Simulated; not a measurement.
# SnN₄O₁₂: crystal structure

SnN₄O₁₂, monoclinic, space group P2₁/c (No. 14), a = 7.860 Å, b = 13.917 Å, c = 10.404 Å and β = 124.5°. Cell and atoms were relaxed with r²SCAN.

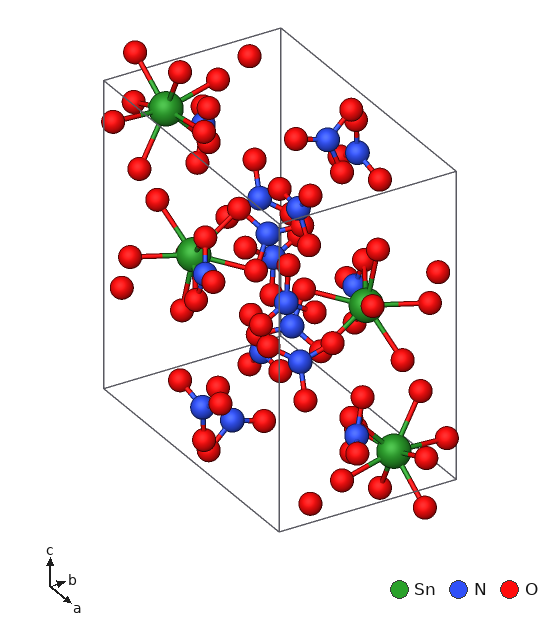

Thin lines mark the conventional cell. Atoms beyond the cell are drawn where they complete the neighbours of those inside.

Each Sn has eight O neighbours, 2.15–2.20 Å away. Each N has three O neighbours, 1.18–1.31 Å away, in a flat triangle. The bonds drawn end within small groups of atoms, which aren't bound to one another.

The conventional cell holds 4 formula units in 937.9 Å³, which makes a density of 2.60 g/cm³. Whether SnN₄O₁₂ takes this structure at room conditions isn't tested here.

Cost of the run (cell relaxation, r2SCAN, SnN4O12, 68 atoms, k-mesh 4×2×3, cutoff 500 eV): 18 min of wall time on 4 threads of Intel Xeon Platinum 8375C at 2.90GHz (Ice Lake), shared host.
